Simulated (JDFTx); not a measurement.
Run report: NaCl, screening calculation

NaCl (Pm-3m, 2 atoms in the cell), computed with Kohn-Sham DFT of a periodic cell, LDA, PseudoDojo-SR-LDA-0.4.1-standard, no spin polarisation (JDFTx 1.7.0 (patched build)).

The structure derives from a Materials Project entry.

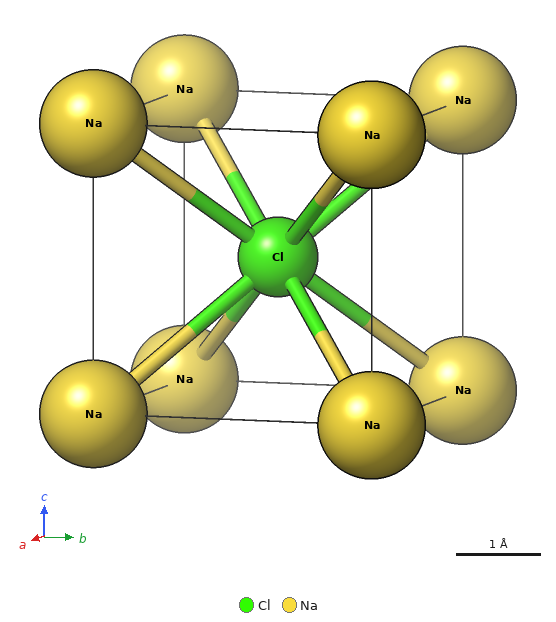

**Figure 1.** The structure (ball-and-stick view of the cell of the calculation, seen slightly off an axis).

**Input**
```
lattice \
    3.5021900000     0.0000000000     0.0000000000 \
    0.0000000000     3.5021900000     0.0000000000 \
    0.0000000000     0.0000000000     3.5021900000
latt-scale 1.889726124626 1.889726124626 1.889726124626
coords-type Lattice
ion Cl     0.5000000000     0.5000000000     0.5000000000 1
ion Na     0.0000000000     0.0000000000     0.0000000000 1

ion-species pseudo/Cl.upf
ion-species pseudo/Na.upf
elec-cutoff 44 352
elec-ex-corr lda-PW
exchange-regularization None
kpoint-folding 4 4 4
elec-smearing Fermi 0.0018374661
elec-n-bands 32
symmetries none
electronic-SCF nIterations 100 energyDiffThreshold 1e-09
electronic-minimize nIterations 30 energyDiffThreshold 1e-7
converge-empty-states yes
forces-output-coords Cartesian
polarizability Total 4 8
polarizability-kdiff 0.0000000000 0.2500000000 0.0000000000

dump-name run.$VAR
dump End Ecomponents EigStats BandEigs Kpoints Forces Stress
```

Machine: 1 thread of Intel Xeon (Sapphire Rapids), 16 GiB of memory available, shared host.

Command:
```bash
jdftx -c 1 -i NaCl.in -o NaCl.out
```

**The program's output**
```
*************** JDFTx 1.7.0 (patched build) ***************

Input parsed successfully to the following command list (including defaults):
[... the input with its defaults ...]

---------- Initializing the Grid ----------
R =
[      6.61818            0            0  ]
[            0      6.61818            0  ]
[            0            0      6.61818  ]
unit cell volume = 289.878
G =
[   0.949383          0          0  ]
[          0   0.949383          0  ]
[          0          0   0.949383  ]
Minimum fftbox size, Smin = [  56  56  56  ]
Chosen fftbox size, S = [  56  56  56  ]

---------- Initializing tighter grid for wavefunction operations ----------
R =
[      6.61818            0            0  ]
[            0      6.61818            0  ]
[            0            0      6.61818  ]
unit cell volume = 289.878
G =
[   0.949383          0          0  ]
[          0   0.949383          0  ]
[          0          0   0.949383  ]
Minimum fftbox size, Smin = [  40  40  40  ]
Chosen fftbox size, S = [  40  40  40  ]

---------- Exchange Correlation functional ----------
Initalized Slater LDA exchange.
Initalized Perdew-Wang LDA correlation.

---------- Setting up pseudopotentials ----------
Width of ionic core gaussian charges (only for fluid interactions / plotting) set to 0

Reading pseudopotential file 'pseudo/Cl.upf':
  'Cl' pseudopotential, 'SLA  PW   NOGX NOGC' functional
  Generated using ONCVPSP code by D. R. Hamann
  7 valence electrons, 2 orbitals, 6 projectors, 1001 radial grid points, with lMax = 2
    3S    l: 0   occupation:  2.0   eigenvalue: -0.760433
    3P    l: 1   occupation:  5.0   eigenvalue: -0.319777
  Core radius for overlap checks: 1.71 bohrs.

Reading pseudopotential file 'pseudo/Na.upf':
  'Na' pseudopotential, 'SLA  PW   NOGX NOGC' functional
  Generated using ONCVPSP code by D. R. Hamann
  9 valence electrons, 3 orbitals, 4 projectors, 1001 radial grid points, with lMax = 1
    2S    l: 0   occupation:  2.0   eigenvalue: -2.070187
    2P    l: 1   occupation:  6.0   eigenvalue: -1.059373
    3S    l: 0   occupation:  1.0   eigenvalue: -0.103610
  Core radius for overlap checks: 1.48 bohrs.

Initialized 2 species with 2 total atoms.

Folded 1 k-points by 4x4x4 to 64 k-points.

---------- Setting up k-points, bands, fillings ----------
No reducable k-points.
Computing the number of bands and number of electrons
Calculating initial fillings.
nElectrons:  16.000000   nBands: 32   nStates: 64

----- Setting up reduced wavefunction bases (one per k-point) -----
average nbasis = 4044.609 , ideal nbasis = 4040.999

----- Initializing Supercell corresponding to k-point mesh -----
Lattice vector linear combinations in supercell:
[   4   0   0  ]
[   0   4   0  ]
[   0   0   4  ]
Supercell lattice vectors:
[  26.4727  0  0  ]
[  0  26.4727  0  ]
[  0  0  26.4727  ]

-------- Setting up exchange kernel --------
3D periodic kernel with unmodified G=0.

---------- Setting up ewald sum ----------
Optimum gaussian width for ewald sums = 2.352215 bohr.
Real space sum over 1331 unit cells with max indices [  5  5  5  ]
Reciprocal space sum over 2197 terms with max indices [  6  6  6  ]

---------- Allocating electronic variables ----------
Initializing wave functions:  linear combination of atomic orbitals
Note: number of bands (32) exceeds available atomic orbitals (9)
Cl pseudo-atom occupations:   s ( 2 )  p ( 5 )
Na pseudo-atom occupations:   s ( 2 1 )  p ( 6 )
	FillingsUpdate:  mu: +0.165691538  nElectrons: 16.000000
LCAOMinimize: Iter:   0  F: -60.8119214803893016  |grad|_K:  7.474e-04  alpha:  1.000e+00
	FillingsUpdate:  mu: +0.154555956  nElectrons: 16.000000
LCAOMinimize: Iter:   1  F: -60.8209854465610036  |grad|_K:  4.313e-05  alpha:  4.613e-01  linmin: -1.636e-01  cgtest:  6.463e-01
LCAOMinimize: Encountered beta<0, resetting CG.
[... 5 lines of inner loops ...]
LCAOMinimize: Iter:   4  F: -60.8210267059057799  |grad|_K:  3.893e-08  alpha:  7.628e-01  linmin:  1.573e-03  cgtest: -1.041e-03
	FillingsUpdate:  mu: +0.154504822  nElectrons: 16.000000
LCAOMinimize: Iter:   5  F: -60.8210267059363616  |grad|_K:  1.264e-08  alpha:  6.149e-01  linmin: -4.092e-04  cgtest:  1.523e-03
LCAOMinimize: Converged (|Delta F|<1.000000e-06 for 2 iters).

-------- Electronic minimization -----------
Will mix electronic density at each iteration.
	FillingsUpdate:  mu: +0.154504822  nElectrons: 16.000000
	FillingsUpdate:  mu: +0.152512325  nElectrons: 16.000000
SCF: Cycle:  0   F: -60.823486343434190   dF: -2.460e-03   |Residual|: 4.634e-03   |deigs|: 9.120e-01
	FillingsUpdate:  mu: +0.152515905  nElectrons: 16.000000
SCF: Cycle:  1   F: -60.823534882116682   dF: -4.854e-05   |Residual|: 1.826e-03   |deigs|: 6.684e-03
	FillingsUpdate:  mu: +0.152577342  nElectrons: 16.000000
SCF: Cycle:  2   F: -60.823537112485241   dF: -2.230e-06   |Residual|: 7.327e-04   |deigs|: 8.787e-04
	FillingsUpdate:  mu: +0.152661227  nElectrons: 16.000000
SCF: Cycle:  3   F: -60.823537221829845   dF: -1.093e-07   |Residual|: 1.029e-04   |deigs|: 3.259e-04
	FillingsUpdate:  mu: +0.152662821  nElectrons: 16.000000
SCF: Cycle:  4   F: -60.823537245359418   dF: -2.353e-08   |Residual|: 4.923e-05   |deigs|: 1.691e-04
	FillingsUpdate:  mu: +0.152667598  nElectrons: 16.000000
SCF: Cycle:  5   F: -60.823537247504881   dF: -2.145e-09   |Residual|: 8.352e-06   |deigs|: 1.067e-04
	FillingsUpdate:  mu: +0.152667339  nElectrons: 16.000000
SCF: Cycle:  6   F: -60.823537247894066   dF: -3.892e-10   |Residual|: 2.442e-06   |deigs|: 8.869e-05
	FillingsUpdate:  mu: +0.152667178  nElectrons: 16.000000
SCF: Cycle:  7   F: -60.823537247948799   dF: -5.473e-11   |Residual|: 6.953e-07   |deigs|: 7.555e-05
SCF: Converged (|Delta E|<1.000000e-09 for 2 iters).

Setting wave functions to eigenvectors of Hamiltonian
Converging empty states (this may take a while): |deigs|: 1.393e-03

# Stress tensor in Cartesian coordinates [Eh/a0^3]:
[   0.00010057  9.37413e-11  1.69401e-11  ]
[  9.37413e-11   0.00010057 -2.86763e-12  ]
[  1.69401e-11 -2.86763e-12   0.00010057  ]

# Ionic positions in lattice coordinates:
ion Cl   0.500000000000000   0.500000000000000   0.500000000000000 1
ion Na   0.000000000000000   0.000000000000000   0.000000000000000 1

# Forces in Cartesian coordinates:
force Cl  -0.000000036120240  -0.000000199678754   0.000000045906188 1
force Na  -0.000000003591269   0.000000018451872   0.000000034962218 1

# Energy components:
   Eewald =      -35.5001381853734301
       EH =       19.6772960991180703
     Eloc =      -55.8687455254095511
      Enl =      -12.6005587853037984
      Exc =      -11.1592373192779277
 Exc_core =        1.3131385404101397
       KE =       33.3147079278877172
-------------------------------------
     Etot =      -60.8235372479487992
       TS =        0.0000000000000001
-------------------------------------
        F =      -60.8235372479487992

IonicMinimize: Iter:   0  F: -60.823537247948799  |grad|_K:  6.374e-08
IonicMinimize: Converged (|grad|_K<1.000000e-04).

#--- Lowdin population analysis ---
# oxidation-state Cl -0.632
# oxidation-state Na +0.683

Dumping 'run.eigStats' ...
	eMin: -1.745284 at state 0 ( [ +0.000000 +0.000000 +0.000000 ] spin 0 )
	HOMO: +0.076138 at state 10 ( [ +0.000000 +0.500000 +0.500000 ] spin 0 )
	mu  : +0.152667
	LUMO: +0.208185 at state 0 ( [ +0.000000 +0.000000 +0.000000 ] spin 0 )
	eMax: +1.427180 at state 19 ( [ +0.250000 +0.000000 -0.250000 ] spin 0 )
	HOMO-LUMO gap: +0.132046
	Optical gap  : +0.150763 at state 0 ( [ +0.000000 +0.000000 +0.000000 ] spin 0 )
Dumping polarizability matrix:
	Setting up reduced basis at Ecut=4: nbasis = 106 for k = [   0.000   0.250   0.000  ]
	Computing NonInteracting polarizability in plane-wave basis
	Clearing orthogonal wavefunctions (C) to free memory.
	Applying Coulomb kernel
	Forming Coulomb matrix
	Applying Exchange-Correlation kernel
	Forming Exchange-Correlation matrix
	Computing External and Total polarizability matrices in PW basis
	Dumping 'run.epsInvEigs' ... Done.
	head(epsInv): 0.409614   1/head(epsInv): 2.44132
	Computing transformation matrix from PW to Total polarizability eigen-basis
	Transforming output quantities to Total polarizability eigen-basis
	Dumping 'run.pol_*' ... Done.
Done!
```

**Key numbers**

| quantity | value |
| --- | --- |
| outcome | converged |
| space group (tolerance 0.01 Å) | Pm-3m (221) |
| electrons treated | 16 |
| free energy | −1655.0928 eV |
| gap on the k-point mesh | 3.59 eV |
| pressure | −2.96 GPa |
| largest force (length of the vector) | under 0.001 eV/Å |
| wall time | 2.6 min |
| peak memory | 0.31 GiB |

Points of doubt noted for this run: coarse mesh.
